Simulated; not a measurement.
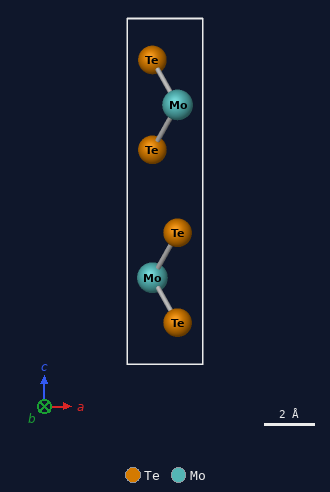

Figure 1. The structure (ball-and-stick view of the cell of the calculation, along the b axis). An atom can appear more than once, as a periodic image. Near neighbours in the periodic cell (some may lie outside the picture): Te has 3 Mo at 2.72 Å; Mo has 6 Te at 2.72 Å.

**Single-point calculation of MoTe$_{2}$**

MoTe$_{2}$ (P6₃/mmc, 6 atoms in the cell), computed with DFT, PBE, plane waves, PAW, spin-polarised.

The structure derives from an entry of the Crystallography Open Database.

## Input file
```yaml
crystal:
  lattice:
    - [3.520340771925, 2.888507552883e-11, 0.0]
    - [-1.760170385988, 3.048704538451, 0.0]
    - [0.0, 0.0, 13.95660793384]
  atoms:
    - { symbol: Te, position: [0.3333333333333, 0.6666666666667, 0.6200035815145] }
    - { symbol: Te, position: [0.6666666666667, 0.3333333333333, 0.1200035815145] }
    - { symbol: Te, position: [0.3333333333333, 0.6666666666667, 0.8799964184855] }
    - { symbol: Te, position: [0.6666666666667, 0.3333333333333, 0.3799964184855] }
    - { symbol: Mo, position: [0.3333333333333, 0.6666666666667, 0.25], spin: 2.0 }
    - { symbol: Mo, position: [0.6666666666667, 0.3333333333333, 0.75], spin: 2.0 }
  symmetry: { detect: false }
basis:
  ecutwfc: 420
  ecutrho_ratio: 4
kpoints:
  mp_grid: { grid: [6, 6, 2] }
hamiltonian:
  xc: pbe
scf:
  occupations: { method: gaussian, width: 0.05 }
output:
  forces: true
  stress: true
magnetization:
  spin_polarized: true
```

Hardware: 4 threads of Arm Neoverse V1, 24 GiB of memory available, shared host.

Run as:
```bash
dft run input.yaml --threads 4 --pin off --max-ram 8192MiB --backend cpu --events-out ev --progress --plain --runs-dir out
```

## The program's output
```
Engine: dft, aarch64-unknown-linux-gnu
Pseudopotentials: kind: paw
Pseudopotential: Te, paw, valence charge 16, recommended cutoff 420 eV (normal), Te.paw
Pseudopotential: Mo, paw, valence charge 14, recommended cutoff 420 eV (normal), Mo.paw
Functional definition: PBE
  parameter kappa = 0.804
  parameter beta = 0.06672455060314922
  exchange = pbe_x(kappa = kappa, mu = beta*pi^2/3)
  correlation = pbe_c(beta = beta)
Crystal: 6 atoms, lattice volume = 149.789 Å³
Basis set: ecut = 420 eV, 2909 PW (Γ), exchange–correlation on 48×48×192 points (8 copies of the dense FFT grid, shifted against one another)
Bands: 58, of which v1, the nominal top of the filled ones, is band 46 counted from 1 (45 counted from 0)
Symmetry: 1 space group operations
k-points: 40 of 72 (time reversal used)
Non-local potential: Te, projectors of the file, l = 0: 2, l = 1: 2, l = 2: 2, l = 3: 2
Non-local potential: Mo, projectors of the file, l = 0: 3, l = 1: 2, l = 2: 2, l = 3: 1
PAW form: soft (Blöchl's): semilocal exchange-correlation on the pseudo side does not see the compensation charge
PAW one-centre angular grid: Te, 590 points (default); XC on 64 Gauss nodes
PAW one-centre angular grid: Mo, 590 points (default); XC on 64 Gauss nodes
Initial density: superposition of atomic densities (chi_scale 0.1, normalization cell)
Starting moments: Σ|m| = 4 μB on 2 of 6 sites
Initial wavefunctions: pseudopotential atomic-orbital guess
Functional: x = pbe(κ = 0.804, μ = 0.2195149727645171), c = pbe(β = 0.06672455060314922)
SCF iter   1: F=—  HF=-37835.387914 eV  |F-HF|=—  |Δ(HF+E_count)|=         —  Δρ=4.96e-2 (↑4.96e-2 ↓2.55e-2)  dr2=3.78e0  dr2_m=1.48e0  M=0.000 μB ∫|m|=0.571 μB  β_m=0.30  ethr=3.10e-3  ⟨swp⟩=7.2  Hψ=18132  notcnv=0  defer=17
Mixer restart at iter 1: flushing history
preconditioner: auto → Resta (q_TF=auto, 2.515 Å⁻¹)  ε∞=5.8  [insulator: Δε(μ)=0.541 eV  Ē_g=8.320 eV  σ=0.050 eV  W_gap=1.00  n_scr=52 (ndim 8)  ℏωp=18.2 eV  f_vac=0.006  D(μ)=0.00/eV (n_scr^D=0)  ε∞_Penn≈5.8]
spin=Collinear: Resta preconditioning applied to the charge; magnetization (m = ρ↑ − ρ↓) channel mixes plain (no charge-response kernel on spin).
SCF iter   2: F=—  HF=-37834.236791 eV  |F-HF|=—  |Δ(HF+E_count)|=    1.15e0  Δρ=3.34e-2 (↑3.34e-2 ↓1.99e-2)  dr2=1.68e0  dr2_m=7.53e-1  M=0.000 μB ∫|m|=0.452 μB  β_m=0.60  ethr=3.10e-3  ⟨swp⟩=2.0  Hψ=6031  notcnv=0  defer=352
SCF iter   3: F=—  HF=-37833.406458 eV  |F-HF|=—  |Δ(HF+E_count)|=   8.30e-1  Δρ=4.38e-3 (↑3.88e-3 ↓4.38e-3)  dr2=7.51e-2  dr2_m=1.33e-2  M=0.000 μB ∫|m|=0.148 μB  β_m=0.74  ethr=1.83e-3  ⟨swp⟩=2.6  Hψ=6964  notcnv=0  defer=381
SCF iter   4: F=—  HF=-37833.396252 eV  |F-HF|=—  |Δ(HF+E_count)|=   1.02e-2  Δρ=9.34e-4 (↑9.34e-4 ↓6.63e-4)  dr2=4.43e-3  dr2_m=1.83e-4  M=0.000 μB ∫|m|=0.037 μB  β_m=0.87  ethr=8.17e-5  ⟨swp⟩=2.4  Hψ=6552  notcnv=0  defer=384
SCF iter   5: F=—  HF=-37833.398048 eV  |F-HF|=—  |Δ(HF+E_count)|=   1.80e-3  Δρ=2.58e-4 (↑2.58e-4 ↓2.36e-4)  dr2=5.60e-4  dr2_m=5.12e-6  M=0.000 μB ∫|m|=0.006 μB  β_m=0.93  ethr=4.82e-6  ⟨swp⟩=2.1  Hψ=6917  notcnv=0  defer=384
SCF iter   6: F=—  HF=-37833.398231 eV  |F-HF|=—  |Δ(HF+E_count)|=   1.83e-4  Δρ=9.83e-5 (↑9.83e-5 ↓8.62e-5)  dr2=8.92e-5  dr2_m=3.89e-7  M=0.000 μB ∫|m|=0.001 μB  β_m=0.97  ethr=6.09e-7  ⟨swp⟩=3.0  Hψ=7940  notcnv=0  defer=384
SCF iter   7: F=—  HF=-37833.398288 eV  |F-HF|=—  |Δ(HF+E_count)|=   5.71e-5  Δρ=3.36e-5 (↑3.36e-5 ↓2.54e-5)  dr2=7.19e-6  dr2_m=2.16e-7  M=0.000 μB ∫|m|=0.001 μB  β_m=0.98  ethr=9.70e-8  ⟨swp⟩=2.0  Hψ=5927  notcnv=0  defer=384
SCF iter   8: F=—  HF=-37833.398295 eV  |F-HF|=—  |Δ(HF+E_count)|=   6.89e-6  Δρ=1.14e-5 (↑1.14e-5 ↓9.56e-6)  dr2=2.30e-6  dr2_m=3.68e-8  M=0.000 μB ∫|m|=0.000 μB  β_m=0.98  ethr=7.81e-9  ⟨swp⟩=2.2  Hψ=6509  notcnv=0  defer=384
SCF iter   9: F=—  HF=-37833.398296 eV  |F-HF|=—  |Δ(HF+E_count)|=   5.87e-7  Δρ=5.81e-6 (↑5.12e-6 ↓5.81e-6)  dr2=1.79e-6  dr2_m=3.50e-9  M=0.000 μB ∫|m|=0.000 μB  β_m=0.85  ethr=2.50e-9  ⟨swp⟩=2.0  Hψ=5710  notcnv=0  defer=384
SCF iter  10: F=—  HF=-37833.398296 eV  |F-HF|=—  |Δ(HF+E_count)|=   1.81e-8  Δρ=2.70e-6 (↑2.19e-6 ↓2.70e-6)  dr2=2.13e-7  dr2_m=3.22e-10  M=0.000 μB ∫|m|=0.000 μB  β_m=0.93  ethr=1.95e-9  ⟨swp⟩=1.1  Hψ=4646  notcnv=0  defer=384
SCF iter  11: F=-37833.398296 eV  HF=-37833.398296 eV  |F-HF|=2.05e-8  |Δ(HF+E_count)|=   6.17e-9  Δρ=1.23e-6 (↑1.23e-6 ↓9.16e-7)  dr2=2.50e-8  dr2_m=6.07e-11  M=0.000 μB ∫|m|=0.000 μB  ethr=1.09e-10  ⟨swp⟩=3.0  Hψ=12503  notcnv=0
SCF 1 converged in 11 iterations: F = -37833.398296 eV  dr2 = 2.50e-8
  greatest PAW one-centre occupation: 0.998 electrons in one spin orbital (limit 2), on the Mo atom at site 4 (counted from 0), in its partial waves of l = 0
```

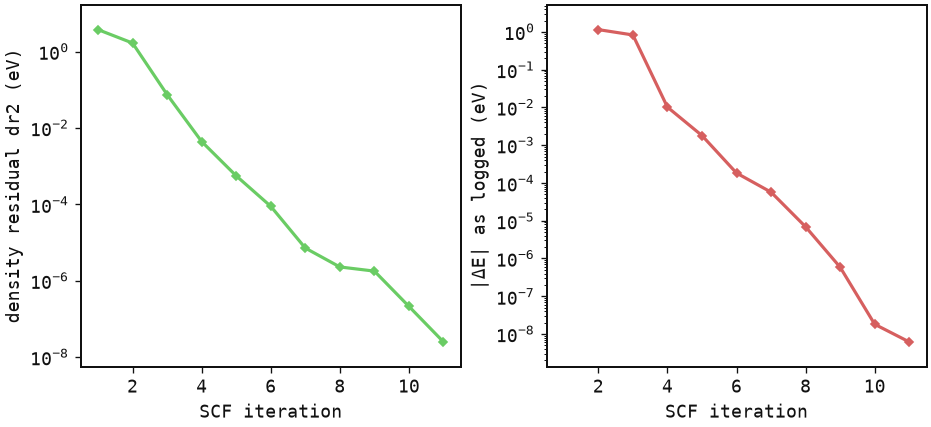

Figure 2. Convergence of the self-consistent field: density residual dr2 and size of the energy change against the SCF iteration. The residual falls at every step.

```
WARN: the starting moments were not kept: the SCF closed with an absolute magnetisation of 1.7e-5 μB, where they sum to 4 μB in size (2 sites). That is at most 0.1 of that sum. Measured as dr2_m measures the in/out step, that magnetisation stands 1.4e-11 eV from none, at or under the dr2_threshold of 1.0e-7 eV: it is no larger than a step whose dr2_m would equal this threshold. The system may hold no moment; this SCF shows only that its start led to no more than that. To try another start: raise the starting moments (crystal.atoms[].spin, magnetization.per_species, magnetization.initial_magnetization, or on a non-collinear deck that types none of these the spinor_matrix: blocks that start its atoms; where the total moment is fixed, keep their sum and leave initial_magnetization as it is; typed ones take the place of any that the run laid by itself, positive ones on a crystal's lanthanoids without a Hubbard term where scf.initial_density.shell_occupations: [] is typed) or, if the notice of its spin-set hold's release reads "site moments contracting" or "site moments show no strong build", lengthen the hold (scf.mixing.spin_hold: { on: { confirm: 4 } }). Each may lead to a state that holds a moment. A second SCF, from the converged charge density, with the starting moments and any scf.initial_density.shell_occupations laid on it anew, would have followed, and was not run: the deck does not ask for one (magnetization.retry_lost_moments is false, the default). To let it run, set magnetization.retry_lost_moments: true and run the deck again, where that key's refused combinations let it; where memory then withholds it, that run's warning says so.
SCF converged after 11 iterations
Magnetization: 0.0000 μB (46.0000 up, 46.0000 down)
Absolute magnetization: 0.0000 μB (∫|ρ↑−ρ↓|, with the PAW one-centre terms)
Spin contamination: 0.0000 ħ² per cell (⟨S²⟩ above its minimum at these occupations)
Per-site moments (μB) at R_I (Å): [(1.2002823070984151e-6, 1.12383733291358), (1.1912142689899854e-6, 1.1238373329135802), (1.1952033089911236e-6, 1.1238373329135807), (1.2022560287874504e-6, 1.12383733291358), (-3.822118381926022e-6, 1.12383733291358), (-3.829585814789654e-6, 1.12383733291358)]
Free energy (F): -37833.398296 eV
Harris-Foulkes:  -37833.398296 eV  (|F-HF|=2.05e-8)
Internal energy: -37833.398296 eV  (E = F + TS)
E sigma→0 (E₀):  -37833.398296 eV
Fermi energy:    12.873072 eV
--- Per-component energies (eV) ---
  E_band       = -1143.330998
  E_kinetic    = 1608.725059
  E_local      = -7310.424571  (includes V_loc(G=0)·N_el)
  E_nonlocal   = -952.729049
  E_hartree    = 4099.146242
  E_xc         = -865.730935
  E_vxc        = -876.898177  (∫ρ·V_xc dr)
  E_paw        = -25053.861295  (= ΣΔE_a)
  E_vpaw       = -1810.289168  (= ΣTr[D̂ρ^β])
  E_aug_tail   = -0.000612  (compensation charges beyond the density's cutoff)
  E_ewald      = -9358.523134
  E_smearing   = -0.000000  (= −TS)
  E_closure    = -0.000000  (closes the sum)
  Σ components = -37833.398296   (vs F -37833.398296, Δ=0.00e0)
--- Forces (eV/Å), atoms counted from 1 ---
  atom   1  Te    -0.00000000    -0.00000003     0.00346812
  atom   2  Te     0.00000003     0.00000005     0.00344870
  atom   3  Te    -0.00000003    -0.00000002    -0.00345382
  atom   4  Te    -0.00000002     0.00000002    -0.00346304
  atom   5  Mo    -0.00000001     0.00000011     0.00003516
  atom   6  Mo     0.00000003    -0.00000011    -0.00003523
  max |Σ_I F_I| component: 1.10e-7 eV/Å
--- Stress (GPa, compression-positive) ---
        2.144029      -0.000000      -0.000000
       -0.000000       2.144030      -0.000000
       -0.000000      -0.000000       2.146673
  P = ⅓ Tr σ = 2.1449 GPa (21.449 kbar)
```

## Summary

| quantity | value |
| --- | --- |
| outcome | converged |
| space group (tolerance 0.01 Å) | P6₃/mmc (194) |
| electrons treated | 92 |
| free energy | −37833.3983 eV |
| Fermi energy | 12.873 eV |
| net moment of the cell | 0.00 μB |
| integrated absolute moment | 0.00 μB |
| pressure | 2.14 GPa |
| largest force (length of the vector) | 0.003 eV/Å |
| wall time | 20 s (CPU time 80 s) |
| peak memory | 0.77 GiB |

## Remarks

Settings chosen away from the usual ones: crystal.symmetry = {"detect": false}, kpoints.mp_grid.grid = [6, 6, 2]. These settings are looser than, or depart from, a standard set-up, so the numbers are not reference values for this system. The program warns: some starting moments were not kept.
